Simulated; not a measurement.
**BeH (doublet): PBE, BLYP, r2SCAN, PBE0, B3LYP over a series of basis sets**

Aim: see how these functionals change with the basis for BeH (doublet), beside the wave-function levels in the same sets.

Method: all electrons in the functionals; program: unnamed code, Gaussian basis.

Plan: PBE, BLYP, r2SCAN, PBE0, B3LYP, at STO-3G; cc-pVDZ; 6-31G*; cc-pVTZ; 6-31G; cc-pVQZ.

21 further runs of the same task are left out: 9 for a known fault of the program, 3 that didn't finish, 9 set aside as unsound or not needed.

## 1. The geometry

The geometry is an MP2(full)/6-31G* stationary point (not a proven minimum).

2 atoms, charge 0, spin multiplicity 2.

Atoms are counted from 1 here; the program's logs count them from 0.

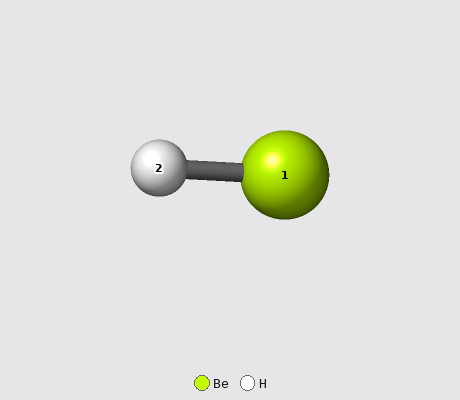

The geometry (beryllium green, hydrogen white); atoms are numbered from 1 in the order of the file.

No dispersion term is added. B3LYP takes the VWN-RPA correlation.

## 2. PBE, STO-3G

Input file in.yaml:

```yaml
crystal:
  periodic: [false, false, false]
  atoms:
    - {symbol: Be, position_ang: [0.000000, 0.000000, 0.000000]}
    - {symbol: H, position_ang: [0.000000, 0.000000, 1.348270]}
basis:
  gaussian: {orbitals: STO-3G}
magnetization: {spin_polarized: true, initial_magnetization: 1}
hamiltonian: {xc: {name: PBE}}
output: {orbitals: {seedname: orbitals}}
```

On the command line:

```sh
> dft run in.yaml --threads 1 --pin off --events-out ev --progress --plain --max-ram 2393MiB
```

Standard output:

```text
Functional definition: PBE
  name "PBE"
  cite "Perdew, Burke & Ernzerhof, Phys. Rev. Lett. 77, 3865 (1996) doi:10.1103/PhysRevLett.77.3865"
  parent pbe
  parameter kappa = 0.804
  parameter beta = 0.06672455060314922
  exchange = pbe_x(kappa = kappa, mu = beta*pi^2/3)
  correlation = pbe_c(beta = beta)
69 factors; integrals over basis functions are off by at most 1.8e-3 eV
mean field evaluation 1: about -408.0382 eV, gradient 3.0e0 eV
mean field evaluation 2: about -408.1037 eV, gradient 1.7e0 eV
mean field evaluation 4: about -408.1342 eV, gradient 1.5e-1 eV
mean field evaluation 8: about -408.1112 eV, gradient 3.2e-3 eV
mean field -408.11115429 eV, -14.9978082925 hartree, gradient 5.0e-5 eV, S^2 0.750310; 0 other end points of the search recorded, 0 dependent functions left out
reference -408.11117769 eV, -14.9978091525 hartree; 3, 2 occupied and 3, 4 virtual orbitals, 69 factors
Total energy: -408.11117769 eV, -14.9978091525 hartree
```

It took 0.15 s on 1 thread of Arm Neoverse V1, shared host.

From the report: ⟨S²⟩ of the determinant 0.750 (pure doublet: 0.75).

## 3. PBE, cc-pVDZ

in.yaml, as its differences from that of step 2:

```diff
@@ -6,3 +6,3 @@
 basis:
-  gaussian: {orbitals: STO-3G}
+  gaussian: {orbitals: cc-pVDZ}
 magnetization: {spin_polarized: true, initial_magnetization: 1}
```

The command is unchanged.

Standard output, cut to the lines that bear on the results:

```text
Functional definition: PBE
  name "PBE"
  cite "Perdew, Burke & Ernzerhof, Phys. Rev. Lett. 77, 3865 (1996) doi:10.1103/PhysRevLett.77.3865"
  parent pbe
[...]
196 factors; their error is unknown
[...]
mean field -413.94253584 eV, -15.2121076118 hartree, gradient 3.6e-6 eV, S^2 0.750537; 0 other end points of the search recorded, 0 dependent functions left out
reference -413.94256647 eV, -15.2121087375 hartree; 3, 2 occupied and 16, 17 virtual orbitals, 196 factors
Total energy: -413.94256647 eV, -15.2121087375 hartree
```

It took 0.21 s on 1 thread of Arm Neoverse V1, shared host.

From the report: ⟨S²⟩ of the determinant 0.751 (pure doublet: 0.75).

## 4. PBE, 6-31G*

in.yaml, as its differences from that of step 3:

```diff
@@ -6,3 +6,3 @@
 basis:
-  gaussian: {orbitals: cc-pVDZ}
+  gaussian: {orbitals: "6-31G*"}
 magnetization: {spin_polarized: true, initial_magnetization: 1}
```

The command is unchanged.

Standard output, cut to the lines that bear on the results:

```text
Functional definition: PBE
  name "PBE"
  cite "Perdew, Burke & Ernzerhof, Phys. Rev. Lett. 77, 3865 (1996) doi:10.1103/PhysRevLett.77.3865"
  parent pbe
[...]
177 factors; their error is unknown
[...]
mean field -413.92785721 eV, -15.2115681819 hartree, gradient 3.9e-5 eV, S^2 0.750558; 0 other end points of the search recorded, 0 dependent functions left out
reference -413.92788304 eV, -15.2115691314 hartree; 3, 2 occupied and 14, 15 virtual orbitals, 177 factors
Total energy: -413.92788304 eV, -15.2115691314 hartree
```

Run time: 0.21 s. Hardware: 1 thread of Arm Neoverse V1, shared host.

From the report: ⟨S²⟩ of the determinant 0.751 (pure doublet: 0.75).

## 5. PBE, cc-pVTZ

in.yaml, as its differences from that of step 4:

```diff
@@ -6,3 +6,3 @@
 basis:
-  gaussian: {orbitals: "6-31G*"}
+  gaussian: {orbitals: cc-pVTZ}
 magnetization: {spin_polarized: true, initial_magnetization: 1}
```

Same command.

Standard output, cut to the lines that bear on the results:

```text
Functional definition: PBE
  name "PBE"
  cite "Perdew, Burke & Ernzerhof, Phys. Rev. Lett. 77, 3865 (1996) doi:10.1103/PhysRevLett.77.3865"
  parent pbe
[...]
222 factors; their error is unknown
[...]
mean field -414.05855449 eV, -15.2163712184 hartree, gradient 2.9e-5 eV, S^2 0.750698; 0 other end points of the search recorded, 0 dependent functions left out
reference -414.05859157 eV, -15.2163725811 hartree; 3, 2 occupied and 41, 42 virtual orbitals, 222 factors
Total energy: -414.05859157 eV, -15.2163725811 hartree
```

Run time: 0.36 s. Hardware: 1 thread of Arm Neoverse V1, shared host.

From the report: ⟨S²⟩ of the determinant 0.751 (pure doublet: 0.75).

## 6. PBE, 6-31G

in.yaml, as its differences from that of step 5:

```diff
@@ -6,3 +6,3 @@
 basis:
-  gaussian: {orbitals: cc-pVTZ}
+  gaussian: {orbitals: 6-31G}
 magnetization: {spin_polarized: true, initial_magnetization: 1}
```

Same command.

Standard output, cut to the lines that bear on the results:

```text
Functional definition: PBE
  name "PBE"
  cite "Perdew, Burke & Ernzerhof, Phys. Rev. Lett. 77, 3865 (1996) doi:10.1103/PhysRevLett.77.3865"
  parent pbe
[...]
157 factors; integrals over basis functions are off by at most 2.4e-4 eV
[...]
mean field -413.85733863 eV, -15.2089766720 hartree, gradient 1.5e-5 eV, S^2 0.750491; 0 other end points of the search recorded, 0 dependent functions left out
reference -413.85736408 eV, -15.2089776074 hartree; 3, 2 occupied and 8, 9 virtual orbitals, 157 factors
Total energy: -413.85736408 eV, -15.2089776074 hartree
```

It took 0.18 s on 1 thread of Arm Neoverse V1, shared host.

From the report: ⟨S²⟩ of the determinant 0.750 (pure doublet: 0.75).

## 7. PBE, cc-pVQZ

in.yaml, as its differences from that of step 6:

```diff
@@ -6,3 +6,3 @@
 basis:
-  gaussian: {orbitals: 6-31G}
+  gaussian: {orbitals: cc-pVQZ}
 magnetization: {spin_polarized: true, initial_magnetization: 1}
```

The command is unchanged.

Standard output, cut to the lines that bear on the results:

```text
Functional definition: PBE
  name "PBE"
  cite "Perdew, Burke & Ernzerhof, Phys. Rev. Lett. 77, 3865 (1996) doi:10.1103/PhysRevLett.77.3865"
  parent pbe
[...]
252 factors; their error is unknown
[...]
mean field -414.09372585 eV, -15.2176637422 hartree, gradient 1.4e-5 eV, S^2 0.750693; 0 other end points of the search recorded, 0 dependent functions left out
reference -414.09376382 eV, -15.2176651377 hartree; 3, 2 occupied and 82, 83 virtual orbitals, 252 factors
Total energy: -414.09376382 eV, -15.2176651377 hartree
```

It took 0.57 s on 1 thread of Arm Neoverse V1, shared host.

From the report: ⟨S²⟩ of the determinant 0.751 (pure doublet: 0.75).

## 8. BLYP, STO-3G

Input file in.yaml:

```yaml
crystal:
  periodic: [false, false, false]
  atoms:
    - {symbol: Be, position_ang: [0.000000, 0.000000, 0.000000]}
    - {symbol: H, position_ang: [0.000000, 0.000000, 1.348270]}
basis:
  gaussian: {orbitals: STO-3G}
magnetization: {spin_polarized: true, initial_magnetization: 1}
hamiltonian: {xc: {name: BLYP}}
```

The command is unchanged.

Standard output, cut to the lines that bear on the results:

```text
Functional definition: BLYP
  name "BLYP"
  cite "Becke, Phys. Rev. A 38, 3098 (1988) doi:10.1103/PhysRevA.38.3098"
  cite "Lee, Yang & Parr, Phys. Rev. B 37, 785 (1988) doi:10.1103/PhysRevB.37.785"
[...]
69 factors; integrals over basis functions are off by at most 1.8e-3 eV
[...]
mean field -408.93206988 eV, -15.0279763839 hartree, gradient 5.4e-5 eV, S^2 0.750516; 0 other end points of the search recorded, 0 dependent functions left out
reference -408.93227742 eV, -15.0279840108 hartree; 3, 2 occupied and 3, 4 virtual orbitals, 69 factors
Total energy: -408.93227742 eV, -15.0279840108 hartree
```

Wall time 0.15 s (1 thread of Arm Neoverse V1, shared host).

From the report: ⟨S²⟩ of the determinant 0.751 (pure doublet: 0.75).

## 9. BLYP, cc-pVDZ

in.yaml, as its differences from that of step 8:

```diff
@@ -6,3 +6,3 @@
 basis:
-  gaussian: {orbitals: STO-3G}
+  gaussian: {orbitals: cc-pVDZ}
 magnetization: {spin_polarized: true, initial_magnetization: 1}
```

Launched as before.

Standard output, cut to the lines that bear on the results:

```text
Functional definition: BLYP
  name "BLYP"
  cite "Becke, Phys. Rev. A 38, 3098 (1988) doi:10.1103/PhysRevA.38.3098"
  cite "Lee, Yang & Parr, Phys. Rev. B 37, 785 (1988) doi:10.1103/PhysRevB.37.785"
[...]
196 factors; their error is unknown
[...]
mean field -414.77016433 eV, -15.2425223978 hartree, gradient 2.5e-5 eV, S^2 0.750901; 0 other end points of the search recorded, 0 dependent functions left out
reference -414.77039063 eV, -15.2425307143 hartree; 3, 2 occupied and 16, 17 virtual orbitals, 196 factors
Total energy: -414.77039063 eV, -15.2425307143 hartree
```

It took 0.21 s on 1 thread of Arm Neoverse V1, shared host.

From the report: ⟨S²⟩ of the determinant 0.751 (pure doublet: 0.75).

## 10. BLYP, 6-31G*

in.yaml, as its differences from that of step 9:

```diff
@@ -6,3 +6,3 @@
 basis:
-  gaussian: {orbitals: cc-pVDZ}
+  gaussian: {orbitals: "6-31G*"}
 magnetization: {spin_polarized: true, initial_magnetization: 1}
```

Same command.

Standard output, cut to the lines that bear on the results:

```text
Functional definition: BLYP
  name "BLYP"
  cite "Becke, Phys. Rev. A 38, 3098 (1988) doi:10.1103/PhysRevA.38.3098"
  cite "Lee, Yang & Parr, Phys. Rev. B 37, 785 (1988) doi:10.1103/PhysRevB.37.785"
[...]
177 factors; their error is unknown
[...]
mean field -414.76479346 eV, -15.2423250220 hartree, gradient 1.6e-5 eV, S^2 0.750903; 0 other end points of the search recorded, 0 dependent functions left out
reference -414.76500944 eV, -15.2423329592 hartree; 3, 2 occupied and 14, 15 virtual orbitals, 177 factors
Total energy: -414.76500944 eV, -15.2423329592 hartree
```

Wall time 0.21 s (1 thread of Arm Neoverse V1, shared host).

From the report: ⟨S²⟩ of the determinant 0.751 (pure doublet: 0.75).

## 11. BLYP, cc-pVTZ

in.yaml, as its differences from that of step 10:

```diff
@@ -6,3 +6,3 @@
 basis:
-  gaussian: {orbitals: "6-31G*"}
+  gaussian: {orbitals: cc-pVTZ}
 magnetization: {spin_polarized: true, initial_magnetization: 1}
```

Same command.

Standard output, cut to the lines that bear on the results:

```text
Functional definition: BLYP
  name "BLYP"
  cite "Becke, Phys. Rev. A 38, 3098 (1988) doi:10.1103/PhysRevA.38.3098"
  cite "Lee, Yang & Parr, Phys. Rev. B 37, 785 (1988) doi:10.1103/PhysRevB.37.785"
[...]
222 factors; their error is unknown
[...]
mean field -414.91990681 eV, -15.2480253326 hartree, gradient 6.0e-5 eV, S^2 0.751016; 0 other end points of the search recorded, 0 dependent functions left out
reference -414.92014954 eV, -15.2480342526 hartree; 3, 2 occupied and 41, 42 virtual orbitals, 222 factors
Total energy: -414.92014954 eV, -15.2480342526 hartree
```

Run time: 0.39 s. Hardware: 1 thread of Arm Neoverse V1, shared host.

From the report: ⟨S²⟩ of the determinant 0.751 (pure doublet: 0.75).

## 12. BLYP, 6-31G

in.yaml, as its differences from that of step 11:

```diff
@@ -6,3 +6,3 @@
 basis:
-  gaussian: {orbitals: cc-pVTZ}
+  gaussian: {orbitals: 6-31G}
 magnetization: {spin_polarized: true, initial_magnetization: 1}
```

The command is unchanged.

Standard output, cut to the lines that bear on the results:

```text
Functional definition: BLYP
  name "BLYP"
  cite "Becke, Phys. Rev. A 38, 3098 (1988) doi:10.1103/PhysRevA.38.3098"
  cite "Lee, Yang & Parr, Phys. Rev. B 37, 785 (1988) doi:10.1103/PhysRevB.37.785"
[...]
157 factors; integrals over basis functions are off by at most 2.4e-4 eV
[...]
mean field -414.69367486 eV, -15.2397114615 hartree, gradient 8.6e-5 eV, S^2 0.750793; 0 other end points of the search recorded, 0 dependent functions left out
reference -414.69388870 eV, -15.2397193201 hartree; 3, 2 occupied and 8, 9 virtual orbitals, 157 factors
Total energy: -414.69388870 eV, -15.2397193201 hartree
```

Run time: 0.18 s. Hardware: 1 thread of Arm Neoverse V1, shared host.

From the report: ⟨S²⟩ of the determinant 0.751 (pure doublet: 0.75).

## 13. BLYP, cc-pVQZ

in.yaml, as its differences from that of step 12:

```diff
@@ -6,3 +6,3 @@
 basis:
-  gaussian: {orbitals: 6-31G}
+  gaussian: {orbitals: cc-pVQZ}
 magnetization: {spin_polarized: true, initial_magnetization: 1}
```

Launched as before.

Standard output, cut to the lines that bear on the results:

```text
Functional definition: BLYP
  name "BLYP"
  cite "Becke, Phys. Rev. A 38, 3098 (1988) doi:10.1103/PhysRevA.38.3098"
  cite "Lee, Yang & Parr, Phys. Rev. B 37, 785 (1988) doi:10.1103/PhysRevB.37.785"
[...]
252 factors; their error is unknown
[...]
mean field -414.95638362 eV, -15.2493658305 hartree, gradient 5.6e-5 eV, S^2 0.751013; 0 other end points of the search recorded, 0 dependent functions left out
reference -414.95662522 eV, -15.2493747091 hartree; 3, 2 occupied and 82, 83 virtual orbitals, 252 factors
Total energy: -414.95662522 eV, -15.2493747091 hartree
```

It took 0.66 s on 1 thread of Arm Neoverse V1, shared host.

From the report: ⟨S²⟩ of the determinant 0.751 (pure doublet: 0.75).

## 14. r2SCAN, STO-3G

in.yaml, as its differences from that of step 13:

```diff
@@ -6,4 +6,4 @@
 basis:
-  gaussian: {orbitals: cc-pVQZ}
+  gaussian: {orbitals: STO-3G}
 magnetization: {spin_polarized: true, initial_magnetization: 1}
-hamiltonian: {xc: {name: BLYP}}
+hamiltonian: {xc: {name: r2SCAN}}
```

Launched as before.

Standard output, cut to the lines that bear on the results:

```text
Functional definition: r2SCAN
  name "r2SCAN"
  cite "Furness, Kaplan, Ning, Perdew & Sun, J. Phys. Chem. Lett. 11, 8208 (2020) doi:10.1021/acs.jpclett.0c02405"
  cite "Furness, Kaplan, Ning, Perdew & Sun, J. Phys. Chem. Lett. 11, 9248 (2020) doi:10.1021/acs.jpclett.0c03077"
  parent r2scan
[...]
69 factors; integrals over basis functions are off by at most 1.8e-3 eV
[...]
mean field -408.88037726 eV, -15.0260767153 hartree, gradient 6.7e-6 eV, S^2 0.751012; 0 other end points of the search recorded, 0 dependent functions left out
reference -408.88038509 eV, -15.0260770030 hartree; 3, 2 occupied and 3, 4 virtual orbitals, 69 factors
Total energy: -408.88038509 eV, -15.0260770030 hartree
```

It took 0.51 s on 1 thread of Arm Neoverse V1, shared host.

From the report: ⟨S²⟩ of the determinant 0.751 (pure doublet: 0.75).

## 15. r2SCAN, cc-pVDZ

in.yaml, as its differences from that of step 14:

```diff
@@ -6,3 +6,3 @@
 basis:
-  gaussian: {orbitals: STO-3G}
+  gaussian: {orbitals: cc-pVDZ}
 magnetization: {spin_polarized: true, initial_magnetization: 1}
```

Launched as before.

Standard output, cut to the lines that bear on the results:

```text
Functional definition: r2SCAN
  name "r2SCAN"
  cite "Furness, Kaplan, Ning, Perdew & Sun, J. Phys. Chem. Lett. 11, 8208 (2020) doi:10.1021/acs.jpclett.0c02405"
  cite "Furness, Kaplan, Ning, Perdew & Sun, J. Phys. Chem. Lett. 11, 9248 (2020) doi:10.1021/acs.jpclett.0c03077"
  parent r2scan
[...]
196 factors; their error is unknown
[...]
mean field -414.70221519 eV, -15.2400253131 hartree, gradient 3.5e-5 eV, S^2 0.751853; 0 other end points of the search recorded, 0 dependent functions left out
reference -414.70222890 eV, -15.2400258166 hartree; 3, 2 occupied and 16, 17 virtual orbitals, 196 factors
Total energy: -414.70222890 eV, -15.2400258166 hartree
```

Wall time 0.6 s (1 thread of Arm Neoverse V1, shared host).

From the report: ⟨S²⟩ of the determinant 0.752 (pure doublet: 0.75).

## 16. r2SCAN, 6-31G*

in.yaml, as its differences from that of step 15:

```diff
@@ -6,3 +6,3 @@
 basis:
-  gaussian: {orbitals: cc-pVDZ}
+  gaussian: {orbitals: "6-31G*"}
 magnetization: {spin_polarized: true, initial_magnetization: 1}
```

Same command.

Standard output, cut to the lines that bear on the results:

```text
Functional definition: r2SCAN
  name "r2SCAN"
  cite "Furness, Kaplan, Ning, Perdew & Sun, J. Phys. Chem. Lett. 11, 8208 (2020) doi:10.1021/acs.jpclett.0c02405"
  cite "Furness, Kaplan, Ning, Perdew & Sun, J. Phys. Chem. Lett. 11, 9248 (2020) doi:10.1021/acs.jpclett.0c03077"
  parent r2scan
[...]
177 factors; their error is unknown
[...]
mean field -414.66558750 eV, -15.2386792703 hartree, gradient 6.6e-5 eV, S^2 0.751835; 0 other end points of the search recorded, 0 dependent functions left out
reference -414.66559681 eV, -15.2386796123 hartree; 3, 2 occupied and 14, 15 virtual orbitals, 177 factors
Total energy: -414.66559681 eV, -15.2386796123 hartree
```

Run time: 0.57 s. Hardware: 1 thread of Arm Neoverse V1, shared host.

From the report: ⟨S²⟩ of the determinant 0.752 (pure doublet: 0.75).

## 17. r2SCAN, cc-pVTZ

in.yaml, as its differences from that of step 16:

```diff
@@ -6,4 +6,5 @@
 basis:
-  gaussian: {orbitals: "6-31G*"}
+  gaussian: {orbitals: cc-pVTZ}
 magnetization: {spin_polarized: true, initial_magnetization: 1}
 hamiltonian: {xc: {name: r2SCAN}}
+output: {forces: true}
```

Same command.

Standard output, cut to the lines that bear on the results:

```text
Functional definition: r2SCAN
  name "r2SCAN"
  cite "Furness, Kaplan, Ning, Perdew & Sun, J. Phys. Chem. Lett. 11, 8208 (2020) doi:10.1021/acs.jpclett.0c02405"
  cite "Furness, Kaplan, Ning, Perdew & Sun, J. Phys. Chem. Lett. 11, 9248 (2020) doi:10.1021/acs.jpclett.0c03077"
  parent r2scan
[...]
222 factors; their error is unknown
[...]
mean field -414.80098715 eV, -15.2436551154 hartree, gradient 6.4e-5 eV, S^2 0.751958; 0 other end points of the search recorded, 0 dependent functions left out
[...]
reference -414.80100372 eV, -15.2436557245 hartree; 3, 2 occupied and 41, 42 virtual orbitals, 222 factors
Total energy: -414.80100372 eV, -15.2436557245 hartree
Atom 0 at     0.000000     0.000000     0.000000 Å, force    -0.000000    -0.000000    -0.052854 eV/Å
Atom 1 at     0.000000     0.000000     1.348270 Å, force     0.000000     0.000000     0.052854 eV/Å
Dipole moment:    -0.000000     0.000000    -0.048393 e Å
```

Wall time 0.86 s (1 thread of Arm Neoverse V1, shared host).

From the report: ⟨S²⟩ of the determinant 0.752 (pure doublet: 0.75).

## 18. r2SCAN, 6-31G

in.yaml, as its differences from that of step 17:

```diff
@@ -6,5 +6,4 @@
 basis:
-  gaussian: {orbitals: cc-pVTZ}
+  gaussian: {orbitals: 6-31G}
 magnetization: {spin_polarized: true, initial_magnetization: 1}
 hamiltonian: {xc: {name: r2SCAN}}
-output: {forces: true}
```

Launched as before.

Standard output, cut to the lines that bear on the results:

```text
Functional definition: r2SCAN
  name "r2SCAN"
  cite "Furness, Kaplan, Ning, Perdew & Sun, J. Phys. Chem. Lett. 11, 8208 (2020) doi:10.1021/acs.jpclett.0c02405"
  cite "Furness, Kaplan, Ning, Perdew & Sun, J. Phys. Chem. Lett. 11, 9248 (2020) doi:10.1021/acs.jpclett.0c03077"
  parent r2scan
[...]
157 factors; integrals over basis functions are off by at most 2.4e-4 eV
[...]
mean field -414.58878236 eV, -15.2358567335 hartree, gradient 1.8e-5 eV, S^2 0.751693; 0 other end points of the search recorded, 0 dependent functions left out
reference -414.58879162 eV, -15.2358570738 hartree; 3, 2 occupied and 8, 9 virtual orbitals, 157 factors
Total energy: -414.58879162 eV, -15.2358570738 hartree
```

It took 0.57 s on 1 thread of Arm Neoverse V1, shared host.

From the report: ⟨S²⟩ of the determinant 0.752 (pure doublet: 0.75).

## 19. r2SCAN, cc-pVQZ

in.yaml, as its differences from that of step 18:

```diff
@@ -6,3 +6,3 @@
 basis:
-  gaussian: {orbitals: 6-31G}
+  gaussian: {orbitals: cc-pVQZ}
 magnetization: {spin_polarized: true, initial_magnetization: 1}
```

Same command.

Standard output, cut to the lines that bear on the results:

```text
Functional definition: r2SCAN
  name "r2SCAN"
  cite "Furness, Kaplan, Ning, Perdew & Sun, J. Phys. Chem. Lett. 11, 8208 (2020) doi:10.1021/acs.jpclett.0c02405"
  cite "Furness, Kaplan, Ning, Perdew & Sun, J. Phys. Chem. Lett. 11, 9248 (2020) doi:10.1021/acs.jpclett.0c03077"
  parent r2scan
[...]
252 factors; their error is unknown
[...]
mean field -414.83096900 eV, -15.2447569282 hartree, gradient 2.0e-5 eV, S^2 0.752063; 0 other end points of the search recorded, 0 dependent functions left out
reference -414.83098725 eV, -15.2447575989 hartree; 3, 2 occupied and 82, 83 virtual orbitals, 252 factors
Total energy: -414.83098725 eV, -15.2447575989 hartree
```

Wall time 1.2 s (1 thread of Arm Neoverse V1, shared host).

From the report: ⟨S²⟩ of the determinant 0.752 (pure doublet: 0.75).

## 20. PBE0, STO-3G

in.yaml, as its differences from that of step 19:

```diff
@@ -6,4 +6,5 @@
 basis:
-  gaussian: {orbitals: cc-pVQZ}
+  gaussian: {orbitals: STO-3G}
 magnetization: {spin_polarized: true, initial_magnetization: 1}
-hamiltonian: {xc: {name: r2SCAN}}
+hamiltonian: {xc: {name: PBE0}}
+output: {orbitals: {seedname: orbitals}}
```

The command is unchanged.

Standard output, cut to the lines that bear on the results:

```text
Functional definition: PBE0
  name "PBE0"
  cite "Adamo & Barone, J. Chem. Phys. 110, 6158 (1999) doi:10.1063/1.478522"
  cite "Perdew, Burke & Ernzerhof, Phys. Rev. Lett. 77, 3865 (1996) doi:10.1103/PhysRevLett.77.3865"
  parent pbe
[...]
69 factors; integrals over basis functions are off by at most 1.8e-3 eV
[...]
mean field -408.40493976 eV, -15.0086047093 hartree, gradient 2.7e-5 eV, S^2 0.750548; 0 other end points of the search recorded, 0 dependent functions left out
reference -408.40495731 eV, -15.0086053543 hartree; 3, 2 occupied and 3, 4 virtual orbitals, 69 factors
Total energy: -408.40495731 eV, -15.0086053543 hartree
```

Wall time 0.18 s (1 thread of Arm Neoverse V1, shared host).

From the report: ⟨S²⟩ of the determinant 0.751 (pure doublet: 0.75).

(Continued in part 2 of 2.)
